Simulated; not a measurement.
**C₂H₃BO: a spread of methods and bases**

How do the results and run time of C₂H₃BO respond when the settings are drawn wide?

Method: the settings change from run to run; program: unnamed code, Gaussian basis.

## Step 1: The molecule

An earlier PBE0-D4 in a triple-zeta def2 set relaxation fixed the geometry.

SMILES `BC=C=O`, 7 atoms, charge 0, spin multiplicity 1.

Atoms are counted from 1 here; the program's logs count them from 0.

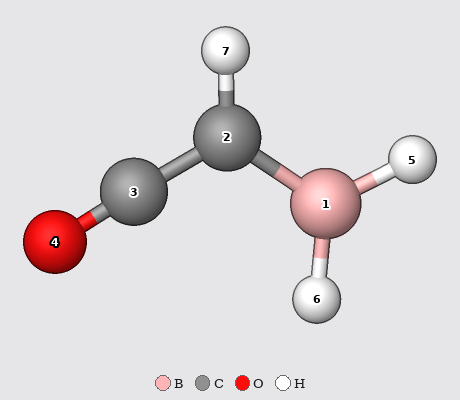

The geometry (boron pink, carbon grey, oxygen red, hydrogen white); atoms are numbered from 1 in the order of the file.

Coordinates:

```mol
C2H3BO
  3D, bonds by distance, orders not assigned

  7  6  0  0  0  0  0  0  0  0999 V2000
   -0.6546    0.8191   -0.1987 B   0  0
    0.5126   -0.1216   -0.3335 C   0  0
    0.5595   -1.1191    0.5378 C   0  0
    0.5610   -1.9661    1.3103 O   0  0
   -0.7565    1.7396   -0.9528 H   0  0
   -1.4689    0.6402    0.6583 H   0  0
    1.3080   -0.0601   -1.0671 H   0  0
  1  2  8  0
  2  3  8  0
  3  4  8  0
  1  5  8  0
  1  6  8  0
  2  7  8  0
M  END
```

## Step 2: wB97X/ANO-RCC-VTZP

Set apart from the defaults: charge +1, multiplicity 2, the search for lower states set to light.

File in.yaml:

```yaml
crystal:
  periodic: [false, false, false]
  atoms:
    - {symbol: B, position_ang: [-0.654561, 0.819084, -0.198703]}
    - {symbol: C, position_ang: [0.512620, -0.121594, -0.333487]}
    - {symbol: C, position_ang: [0.559495, -1.119069, 0.537767]}
    - {symbol: O, position_ang: [0.560963, -1.966090, 1.310257]}
    - {symbol: H, position_ang: [-0.756510, 1.739612, -0.952762]}
    - {symbol: H, position_ang: [-1.468882, 0.640166, 0.658296]}
    - {symbol: H, position_ang: [1.307976, -0.060108, -1.067066]}
basis:
  gaussian: {orbitals: ANO-RCC-VTZP}
total_charge: 1
magnetization: {spin_polarized: true, initial_magnetization: 1}
hamiltonian: {xc: {name: wB97X}}
scf: {lower_state_search: light}
```

Launch:

```bash
> dft run in.yaml --threads 2 --pin off --events-out ev --progress --plain --max-ram 4352MiB
```

Standard output:

```text
Functional definition: wB97X
  name "wB97X"
  cite "Chai & Head-Gordon, J. Chem. Phys. 128, 084106 (2008) doi:10.1063/1.2834918"
  cite "Becke, J. Chem. Phys. 107, 8554 (1997) doi:10.1063/1.475007"
  parameter omega = 0.3/bohr
  parameter cx = 0.157706
  parameter cx1 = 0.726479
  parameter cx2 = 1.04760
  parameter cx3 = -5.70635
  parameter cx4 = 13.2794
  parameter css1 = -4.33879
  parameter css2 = 18.2308
  parameter css3 = -31.7430
  parameter css4 = 17.2901
  parameter cos1 = 2.37031
  parameter cos2 = -11.3995
  parameter cos3 = 6.58405
  parameter cos4 = -3.78132
  # The coefficients of nought are those of the uniform gas.
  exchange = spin_sum(e_x_unif_sr(omega)*poly(b97_u_x, 1 - cx, cx1, cx2, cx3, cx4)) + cx*exact_x_sr(omega)
      + exact_x_lr(omega)
  correlation = spin_sum(e_c_pw_same_spin*poly(b97_u_same, 1, css1, css2, css3, css4))
      + integral(e_c_pw_opposite_spin*poly(b97_u_opposite, 1, cos1, cos2, cos3, cos4))
1071 factors; their error is unknown
279 factors; integrals over basis functions are off by at most 1.0e-5 eV
mean field evaluation 1: about -4827.8204 eV, gradient 4.6e1 eV
mean field evaluation 2: about -4817.7088 eV, gradient 6.8e1 eV
mean field evaluation 4: about -4837.8602 eV, gradient 6.3e0 eV
mean field evaluation 8: about -4838.1862 eV, gradient 1.0e-1 eV
mean field evaluation 16: about -4838.1774 eV, gradient 3.2e-3 eV
mean field -4838.17744866 eV, -177.7997418039 hartree, gradient 7.1e-5 eV, S^2 0.761459; 0 other end points of the search recorded, 0 dependent functions left out
reference -4838.17742071 eV, -177.7997407766 hartree; 14, 13 occupied and 148, 149 virtual orbitals, 1071 factors
Total energy: -4838.17742071 eV, -177.7997407766 hartree
Relativity: scalar
```

Run time: 14 s. Hardware: 2 threads of Arm Neoverse V2, shared host; peak memory 0.54 GiB.

⟨S²⟩ 0.761.

## Step 3: CCSD(T)/def2-TZVP

Options: the search for lower states set to off.

in.yaml: that of step 2 with these lines changed.

```diff
@@ -11,6 +11,5 @@
 basis:
-  gaussian: {orbitals: ANO-RCC-VTZP}
-total_charge: 1
-magnetization: {spin_polarized: true, initial_magnetization: 1}
-hamiltonian: {xc: {name: wB97X}}
-scf: {lower_state_search: light}
+  gaussian: {orbitals: def2-TZVP}
+hamiltonian: {xc: {name: HF}}
+correlation: {method: ccsd_t}
+scf: {lower_state_search: off}
```

Launched as before.

Standard output, cut to the lines that bear on the results:

```text
Functional definition: HF
  name "HF"
  cite "Fock, Z. Phys. 61, 126 (1930) doi:10.1007/BF01340294"
  parent pbe
[...]
946 factors; integrals over basis functions are off by at most 9.6e-4 eV
[...]
mean field -4818.47759329 eV, -177.0757854720 hartree, gradient 8.0e-6 eV, S^2 0.000000; 0 other end points of the search recorded, 0 dependent functions left out
4 core orbitals not correlated: weight in the atoms' cores, before any rotation towards them, 1.000 or more for the frozen orbitals, at most 0.000 for the correlated occupied ones
reference -4818.47759329 eV, -177.0757854720 hartree; 10, 10 occupied and 128, 128 virtual orbitals, 946 factors
second order -16.96422359 eV of doubles, -0.00000000 eV of singles
cycle   1  -16.84305527 eV  change    1.2e-1 eV  update   1.2e-1
[...]
cycle  10  -17.47392843 eV  change    1.6e-5 eV  update   2.0e-5
perturbative correction -0.83715252 eV, -0.0307647876 hartree
Total energy: -4836.78867424 eV, -177.7487052852 hartree
Checks for a lower state left out: stability, starts, cluster_reference, orbital_swaps, neighbouring_geometries, increment
```

Run time: 12 s. Hardware: 2 threads of Arm Neoverse V2, shared host; peak memory 0.9 GiB.

T1 0.017.

## Step 4: PBE/6-31G

Options: density fitting with def2-universal-jkfit.

in.yaml: that of step 3 with these lines changed.

```diff
@@ -11,5 +11,4 @@
 basis:
-  gaussian: {orbitals: def2-TZVP}
-hamiltonian: {xc: {name: HF}}
-correlation: {method: ccsd_t}
-scf: {lower_state_search: off}
+  gaussian: {orbitals: 6-31G, fitting: {mean_field: def2-universal-jkfit}}
+hamiltonian: {xc: {name: PBE}}
+output: {forces: true}
```

Same command.

Standard output, cut to the lines that bear on the results:

```text
Functional definition: PBE
  name "PBE"
  cite "Perdew, Burke & Ernzerhof, Phys. Rev. Lett. 77, 3865 (1996) doi:10.1103/PhysRevLett.77.3865"
  parent pbe
[...]
356 factors; integrals over basis functions are off by at most 4.7e-2 eV
[...]
mean field -4837.60854929 eV, -177.7788351377 hartree, gradient 7.6e-5 eV, S^2 0.000000; 0 other end points of the search recorded, 0 dependent functions left out
[...]
reference -4837.60857006 eV, -177.7788359010 hartree; 14, 14 occupied and 28, 28 virtual orbitals, 356 factors
Total energy: -4837.60857006 eV, -177.7788359010 hartree
Atom 0 at    -0.654561     0.819084    -0.198703 Å, force    -0.080621     0.165357    -0.082347 eV/Å
Atom 1 at     0.512620    -0.121594    -0.333487 Å, force    -0.005715     0.325293    -0.292317 eV/Å
Atom 2 at     0.559495    -1.119069     0.537767 Å, force     0.134952     2.711599    -2.591940 eV/Å
Atom 3 at     0.560963    -1.966090     1.310257 Å, force    -0.037402    -3.538672     3.264380 eV/Å
Atom 4 at    -0.756510     1.739612    -0.952762 Å, force    -0.032877     0.175586    -0.132408 eV/Å
Atom 5 at    -1.468882     0.640166     0.658296 Å, force    -0.186794     0.000088     0.159004 eV/Å
Atom 6 at     1.307976    -0.060108    -1.067066 Å, force     0.208457     0.160749    -0.324372 eV/Å
Dipole moment:     0.241382    -0.082714    -0.130030 e Å
```

Run time: 0.4 s. Hardware: 2 threads of Arm Neoverse V2, shared host.

Largest force 4.815 eV/Å, dipole 1.38 D.

## Step 5: revPBE/def2-mTZVPP

This run has D3(BJ) dispersion, the search for lower states set to light.

in.yaml: that of step 4 with these lines changed.

```diff
@@ -11,4 +11,5 @@
 basis:
-  gaussian: {orbitals: 6-31G, fitting: {mean_field: def2-universal-jkfit}}
-hamiltonian: {xc: {name: PBE}}
+  gaussian: {orbitals: def2-mTZVPP}
+hamiltonian: {xc: {name: revPBE}, dispersion: d3bj}
+scf: {lower_state_search: light}
 output: {forces: true}
```

Same command.

Standard output, cut to the lines that bear on the results:

```text
Functional definition: revPBE
  name "revPBE"
  cite "Zhang & Yang, Phys. Rev. Lett. 80, 890 (1998) doi:10.1103/PhysRevLett.80.890"
  cite "Perdew, Burke & Ernzerhof, Phys. Rev. Lett. 77, 3865 (1996) doi:10.1103/PhysRevLett.77.3865"
[...]
867 factors; their error is unknown
[...]
mean field -4845.66957526 eV, -178.0750723781 hartree, gradient 3.7e-5 eV, S^2 0.000000; 0 other end points of the search recorded, 0 dependent functions left out
[...]
reference -4845.66962316 eV, -178.0750741381 hartree; 14, 14 occupied and 82, 82 virtual orbitals, 867 factors
Total energy: -4845.95232256 eV, -178.0854631496 hartree
Atom 0 at    -0.654561     0.819084    -0.198703 Å, force    -0.155093     0.137253     0.006751 eV/Å
Atom 1 at     0.512620    -0.121594    -0.333487 Å, force     0.000743     0.260892    -0.238982 eV/Å
Atom 2 at     0.559495    -1.119069     0.537767 Å, force     0.092314     0.968162    -0.963027 eV/Å
Atom 3 at     0.560963    -1.966090     1.310257 Å, force    -0.023834    -1.534555     1.422095 eV/Å
Atom 4 at    -0.756510     1.739612    -0.952762 Å, force    -0.000416     0.127500    -0.116128 eV/Å
Atom 5 at    -1.468882     0.640166     0.658296 Å, force    -0.119506    -0.016290     0.116656 eV/Å
Atom 6 at     1.307976    -0.060108    -1.067066 Å, force     0.205791     0.057038    -0.227365 eV/Å
Dipole moment:     0.228308    -0.093734    -0.108827 e Å
```

It took 0.85 s on 2 threads of Arm Neoverse V2, shared host.

Largest force 2.092 eV/Å, dipole 1.30 D.

## Step 6: B3LYP5/cc-pVTZ-DK

This run has multiplicity 3, restricted open-shell orbitals, coordinates scaled by 0.92, finite nuclei.

File in.yaml:

```yaml
crystal:
  periodic: [false, false, false]
  atoms:
    - {symbol: B, position_ang: [-0.602196, 0.753557, -0.182807]}
    - {symbol: C, position_ang: [0.471610, -0.111867, -0.306808]}
    - {symbol: C, position_ang: [0.514736, -1.029543, 0.494746]}
    - {symbol: O, position_ang: [0.516086, -1.808803, 1.205436]}
    - {symbol: H, position_ang: [-0.695990, 1.600443, -0.876541]}
    - {symbol: H, position_ang: [-1.351372, 0.588953, 0.605632]}
    - {symbol: H, position_ang: [1.203338, -0.055299, -0.981701]}
basis:
  gaussian: {orbitals: cc-pVTZ-DK, nuclear_model: gaussian}
magnetization: {spin_polarized: false, initial_magnetization: 2}
hamiltonian: {xc: {name: B3LYP5}}
output: {forces: true}
```

The command is unchanged.

Standard output, cut to the lines that bear on the results:

```text
Functional definition: B3LYP5
  name "B3LYP5"
  cite "Stephens, Devlin, Chabalowski & Frisch, J. Phys. Chem. 98, 11623 (1994) doi:10.1021/j100096a001"
  cite "Becke, Phys. Rev. A 38, 3098 (1988) doi:10.1103/PhysRevA.38.3098"
  cite "Lee, Yang & Parr, Phys. Rev. B 37, 785 (1988) doi:10.1103/PhysRevB.37.785"
  cite "Vosko, Wilk & Nusair, Can. J. Phys. 58, 1200 (1980) doi:10.1139/p80-159"
[...]
890 factors; their error is unknown
[...]
mean field -4839.95318663 eV, -177.8649989706 hartree, gradient 8.3e-6 eV, S^2 2.000000; 4 other end points of the search recorded, 0 dependent functions left out
[...]
reference -4839.95339357 eV, -177.8650065753 hartree; 15, 13 occupied and 147, 149 virtual orbitals, 890 factors
Total energy: -4839.95339357 eV, -177.8650065753 hartree
Relativity: scalar
Atom 0 at    -0.602196     0.753557    -0.182807 Å, force    -4.146006     4.086274    -0.201607 eV/Å
Atom 1 at     0.471610    -0.111867    -0.306808 Å, force     2.197249     2.876642    -4.499175 eV/Å
Atom 2 at     0.514736    -1.029543     0.494746 Å, force     1.430736     3.197273    -4.139228 eV/Å
Atom 3 at     0.516086    -1.808803     1.205436 Å, force    -0.183603   -12.299934    11.392214 eV/Å
Atom 4 at    -0.695990     1.600443    -0.876541 Å, force    -0.231261     2.093476    -1.715399 eV/Å
Atom 5 at    -1.351372     0.588953     0.605632 Å, force    -1.878444    -0.416749     1.980566 eV/Å
Atom 6 at     1.203338    -0.055299    -0.981701 Å, force     2.811328     0.463018    -2.817370 eV/Å
Dipole moment:     0.653482    -0.541129    -0.062256 e Å
```

It took 8 s on 2 threads of Arm Neoverse V2, shared host.

Largest force 16.766 eV/Å, dipole 4.09 D.

## Step 7: SPW92/def2-mTZVP

File in.yaml:

```yaml
crystal:
  periodic: [false, false, false]
  atoms:
    - {symbol: B, position_ang: [-0.654561, 0.819084, -0.198703]}
    - {symbol: C, position_ang: [0.512620, -0.121594, -0.333487]}
    - {symbol: C, position_ang: [0.559495, -1.119069, 0.537767]}
    - {symbol: O, position_ang: [0.560963, -1.966090, 1.310257]}
    - {symbol: H, position_ang: [-0.756510, 1.739612, -0.952762]}
    - {symbol: H, position_ang: [-1.468882, 0.640166, 0.658296]}
    - {symbol: H, position_ang: [1.307976, -0.060108, -1.067066]}
basis:
  gaussian: {orbitals: def2-mTZVP}
hamiltonian: {xc: {name: SPW92}}
output: {forces: true}
```

Launched as before.

Standard output, cut to the lines that bear on the results:

```text
Functional definition: SPW92
  name "SPW92"
  cite "Dirac, Proc. Camb. Phil. Soc. 26, 376 (1930) doi:10.1017/S0305004100016108"
  cite "Slater, Phys. Rev. 81, 385 (1951) doi:10.1103/PhysRev.81.385"
  cite "Perdew & Wang, Phys. Rev. B 45, 13244 (1992) doi:10.1103/PhysRevB.45.13244"
[...]
826 factors; their error is unknown
[...]
mean field -4804.70697735 eV, -176.5697246702 hartree, gradient 6.2e-5 eV, S^2 0.000000; 0 other end points of the search recorded, 0 dependent functions left out
[...]
reference -4804.70700979 eV, -176.5697258624 hartree; 14, 14 occupied and 76, 76 virtual orbitals, 826 factors
Total energy: -4804.70700979 eV, -176.5697258624 hartree
Atom 0 at    -0.654561     0.819084    -0.198703 Å, force     0.298622    -0.268487    -0.009039 eV/Å
Atom 1 at     0.512620    -0.121594    -0.333487 Å, force    -0.407434    -0.022956     0.367950 eV/Å
Atom 2 at     0.559495    -1.119069     0.537767 Å, force    -0.025461     0.933875    -0.831396 eV/Å
Atom 3 at     0.560963    -1.966090     1.310257 Å, force    -0.019428    -0.828661     0.773520 eV/Å
Atom 4 at    -0.756510     1.739612    -0.952762 Å, force     0.013408     0.135596    -0.135297 eV/Å
Atom 5 at    -1.468882     0.640166     0.658296 Å, force    -0.123819    -0.037359     0.139575 eV/Å
Atom 6 at     1.307976    -0.060108    -1.067066 Å, force     0.264112     0.087992    -0.305313 eV/Å
Dipole moment:     0.232636    -0.083620    -0.121753 e Å
```

It took 0.55 s on 2 threads of Arm Neoverse V2, shared host.

Largest force 1.251 eV/Å, dipole 1.32 D.

## Step 8: wB97/ANO-RCC-VTZP

in.yaml: that of step 7 with these lines changed.

```diff
@@ -11,4 +11,3 @@
 basis:
-  gaussian: {orbitals: def2-mTZVP}
-hamiltonian: {xc: {name: SPW92}}
-output: {forces: true}
+  gaussian: {orbitals: ANO-RCC-VTZP}
+hamiltonian: {xc: {name: wB97}}
```

Launched as before.

Standard output, cut to the lines that bear on the results:

```text
Functional definition: wB97
  name "wB97"
  cite "Chai & Head-Gordon, J. Chem. Phys. 128, 084106 (2008) doi:10.1063/1.2834918"
  cite "Becke, J. Chem. Phys. 107, 8554 (1997) doi:10.1063/1.475007"
[...]
  # The coefficients of nought are those of the uniform gas.
[...]
      + integral(e_c_pw_opposite_spin*poly(b97_u_opposite, 1, cos1, cos2, cos3, cos4))
1071 factors; their error is unknown
382 factors; integrals over basis functions are off by at most 2.8e-5 eV
[...]
mean field -4848.72056393 eV, -178.1871941436 hartree, gradient 2.1e-5 eV, S^2 0.000000; 0 other end points of the search recorded, 0 dependent functions left out
reference -4848.72055014 eV, -178.1871936367 hartree; 14, 14 occupied and 148, 148 virtual orbitals, 1071 factors
Total energy: -4848.72055014 eV, -178.1871936367 hartree
Relativity: scalar
```

Wall time 7 s (2 threads of Arm Neoverse V2, shared host).

## Step 9: B97/aug-cc-pVTZ

in.yaml: that of step 8 with these lines changed.

```diff
@@ -11,3 +11,4 @@
 basis:
-  gaussian: {orbitals: ANO-RCC-VTZP}
-hamiltonian: {xc: {name: wB97}}
+  gaussian: {orbitals: aug-cc-pVTZ}
+hamiltonian: {xc: {name: B97}}
+output: {forces: true}
```

The command is unchanged.

Standard output, cut to the lines that bear on the results:

```text
Functional definition: B97
  name "B97"
  cite "Becke, J. Chem. Phys. 107, 8554 (1997) doi:10.1063/1.475007"
[...]
      + integral(e_c_pw_opposite_spin*poly(b97_u_opposite, cos0, cos1, cos2))
1040 factors; their error is unknown
[...]
mean field -4845.53412763 eV, -178.0700947692 hartree, gradient 2.7e-5 eV, S^2 0.000000; 0 other end points of the search recorded, 0 dependent functions left out
[...]
reference -4845.53416435 eV, -178.0700961189 hartree; 14, 14 occupied and 239, 239 virtual orbitals, 1040 factors
Total energy: -4845.53416435 eV, -178.0700961189 hartree
Atom 0 at    -0.654561     0.819084    -0.198703 Å, force    -0.178884     0.171786    -0.004529 eV/Å
Atom 1 at     0.512620    -0.121594    -0.333487 Å, force     0.081962     0.120129    -0.179573 eV/Å
Atom 2 at     0.559495    -1.119069     0.537767 Å, force     0.062227     0.181564    -0.218857 eV/Å
Atom 3 at     0.560963    -1.966090     1.310257 Å, force    -0.002173    -0.457818     0.420065 eV/Å
Atom 4 at    -0.756510     1.739612    -0.952762 Å, force    -0.001258    -0.030280     0.028718 eV/Å
Atom 5 at    -1.468882     0.640166     0.658296 Å, force     0.025245     0.016055    -0.036177 eV/Å
Atom 6 at     1.307976    -0.060108    -1.067066 Å, force     0.012881    -0.001435    -0.009646 eV/Å
Dipole moment:     0.213481    -0.059079    -0.127856 e Å
```

It took 8 s on 2 threads of Arm Neoverse V2, shared host; peak memory 0.61 GiB.

Largest force 0.621 eV/Å, dipole 1.23 D.

## Step 10: revPBE/pcseg-2

Set apart from the defaults: density fitting with def2-universal-jkfit, D3(BJ) dispersion.

in.yaml: that of step 9 with these lines changed.

```diff
@@ -11,4 +11,4 @@
 basis:
-  gaussian: {orbitals: aug-cc-pVTZ}
-hamiltonian: {xc: {name: B97}}
+  gaussian: {orbitals: pcseg-2, fitting: {mean_field: def2-universal-jkfit}}
+hamiltonian: {xc: {name: revPBE}, dispersion: d3bj}
 output: {forces: true}
```

The command is unchanged.

Standard output, cut to the lines that bear on the results:

```text
Functional definition: revPBE
  name "revPBE"
  cite "Zhang & Yang, Phys. Rev. Lett. 80, 890 (1998) doi:10.1103/PhysRevLett.80.890"
  cite "Perdew, Burke & Ernzerhof, Phys. Rev. Lett. 77, 3865 (1996) doi:10.1103/PhysRevLett.77.3865"
[...]
356 factors; integrals over basis functions are off by at most 1.1e0 eV
[...]
mean field -4845.89470522 eV, -178.0833457515 hartree, gradient 1.5e-5 eV, S^2 0.000000; 0 other end points of the search recorded, 0 dependent functions left out
[...]
reference -4845.89476121 eV, -178.0833478091 hartree; 14, 14 occupied and 148, 148 virtual orbitals, 356 factors
Total energy: -4846.17746062 eV, -178.0937368206 hartree
Atom 0 at    -0.654561     0.819084    -0.198703 Å, force    -0.143247     0.120938     0.011565 eV/Å
Atom 1 at     0.512620    -0.121594    -0.333487 Å, force     0.026950     0.278768    -0.277630 eV/Å
Atom 2 at     0.559495    -1.119069     0.537767 Å, force     0.081649     0.818561    -0.817285 eV/Å
Atom 3 at     0.560963    -1.966090     1.310257 Å, force    -0.023849    -1.364181     1.266475 eV/Å
Atom 4 at    -0.756510     1.739612    -0.952762 Å, force    -0.001962     0.118657    -0.106733 eV/Å
Atom 5 at    -1.468882     0.640166     0.658296 Å, force    -0.105795    -0.018518     0.107014 eV/Å
Atom 6 at     1.307976    -0.060108    -1.067066 Å, force     0.166256     0.045777    -0.183405 eV/Å
Dipole moment:     0.229179    -0.089225    -0.113689 e Å
```

Wall time 1.2 s (2 threads of Arm Neoverse V2, shared host).

Largest force 1.862 eV/Å, dipole 1.30 D.

## Step 11: The runs in one table

| level | charge | multiplicity | geometry | functions | energy (eV) | time |
| --- | --- | --- | --- | --- | --- | --- |
| wB97X/ANO-RCC-VTZP | 1 | 2 | relaxed | 162 | -4838.177 | 14 s |
| CCSD(T)/def2-TZVP | 0 | 1 | relaxed | 142 | -4836.789 | 12 s |
| PBE/6-31G | 0 | 1 | relaxed | 42 | -4837.609 | 0.4 s |
| revPBE/def2-mTZVPP | 0 | 1 | relaxed | 96 | -4845.952 | 0.85 s |
| B3LYP5/cc-pVTZ-DK | 0 | 3 | scaled | 162 | -4839.953 | 8 s |
| SPW92/def2-mTZVP | 0 | 1 | relaxed | 90 | -4804.707 | 0.55 s |
| wB97/ANO-RCC-VTZP | 0 | 1 | relaxed | 162 | -4848.721 | 7 s |
| B97/aug-cc-pVTZ | 0 | 1 | relaxed | 253 | -4845.534 | 8 s |
| revPBE/pcseg-2 | 0 | 1 | relaxed | 162 | -4846.177 | 1.2 s |

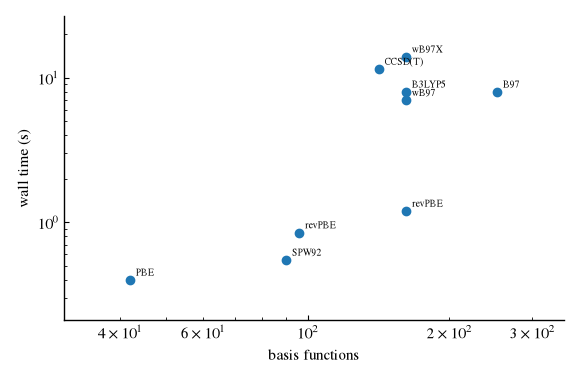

Wall time against the number of basis functions (shared host).

## Step 12: Results

```
                                         quantity                     value
                                             runs                         9
                                         quickest          PBE/6-31G, 0.4 s
                                          slowest  wB97X/ANO-RCC-VTZP, 14 s
spread of total energies, same state and geometry                   44.0 eV
                  dipole, same state and geometry            1.23 to 1.38 D
```

**Reading.** Run time spans a factor of 35, from PBE/6-31G to wB97X/ANO-RCC-VTZP. The jobs differ in tasks and options as well as level. Total energies at one charge and spin differ by 44 eV between levels, so only differences within one level mean anything. At the PBE0-D4/def2-TZVP geometry and in the same state, runs without warnings or point charges leave forces up to 4.81 eV/Å (PBE/6-31G). At that geometry and state the dipole changes by 12 % between the lowest and highest value.
